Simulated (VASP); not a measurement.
# Bands of CsPbBr₃ along high-symmetry lines

CsPbBr₃ in the tetragonal space group I4/mcm, a = 8.198 Å and c = 12.086 Å. These bands were taken from an LDA calculation by VASP (3 × 3 × 3 k-points). Dots are the computed points. Zero is the top of the valence band.

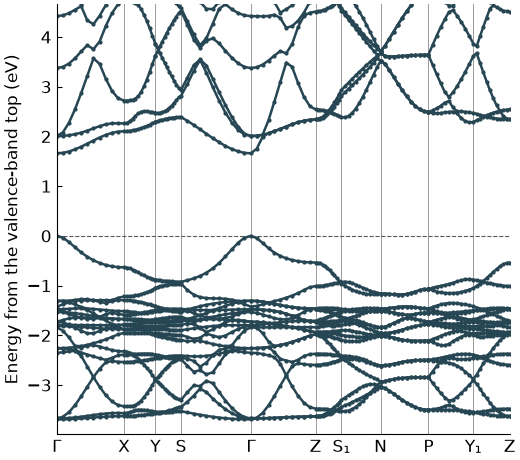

Both band edges lie at Γ on this path. The gap is 1.66 eV and direct on this path, to within 0.01 eV. The uppermost set of filled bands, 18 in number, spans 3.7 eV on these lines. Gaps from LDA tend to fall short of measured ones, often by a third or more. No spin–orbit coupling is included, which for Pb changes the bands noticeably. The structure is taken as given: this run doesn't tell whether it is the form that the compound takes at room conditions.

| point | highest filled (eV) | lowest empty (eV) | difference (eV) |
| --- | --- | --- | --- |
| Γ | 0.00 | 1.66 | 1.66 |
| X | −0.63 | 2.11 | 2.74 |
| Y | −0.88 | 2.29 | 3.17 |
| S | −0.92 | 2.39 | 3.31 |
| Z | −0.54 | 2.34 | 2.88 |
| S₁ | −0.92 | 2.39 | 3.31 |
| N | −1.16 | 3.52 | 4.68 |
| P | −1.07 | 2.49 | 3.56 |
| Y₁ | −0.88 | 2.29 | 3.17 |

The run (VASP, SCF and bands, LDA, CsPbBr3, 10 atoms, k-mesh 3×3×3, cutoff 400 eV) took 3.2 min on 8 MPI ranks of Intel Xeon Platinum 8488C (Sapphire Rapids), shared host.
